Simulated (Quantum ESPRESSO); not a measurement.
# Bands of CdTe along high-symmetry lines

CdTe (space group F4̄3m, No. 216), a = 6.480 Å. These bands were computed with PBE in Quantum ESPRESSO (a plane-wave cutoff of 1279 eV). Dots are the computed points. Zero is the top of the valence band.

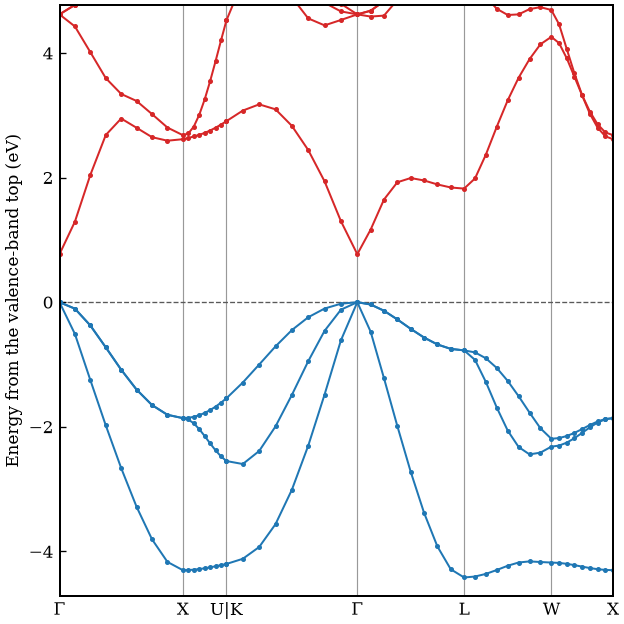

## Exercises

1. Where on the path does the valence band peak?
2. Where is the bottom of the conduction band?
3. Is the gap on this path direct, and how large is it?

## Answers

1. At Γ.
2. At Γ.
3. Direct, 0.77 eV.

The run leaves out spin–orbit coupling, which for Te splits and shifts bands noticeably.

Measured cost of this study's runs, whether or not they are used above (Quantum ESPRESSO's pw.x, PBE, CdTe, 2 atoms, cutoff 94 Ry), all on 4 MPI ranks of Arm Neoverse V1, shared host:

| run | k-mesh | wall time |
| --- | --- | --- |
| SCF | 6×6×6 | 18 s |
| bands at fixed density | – | 14 s |

Each time is that of one step. Some steps read the files of earlier runs, which need not all be listed here.

[This study's Quantum ESPRESSO runs used version 7.5.]
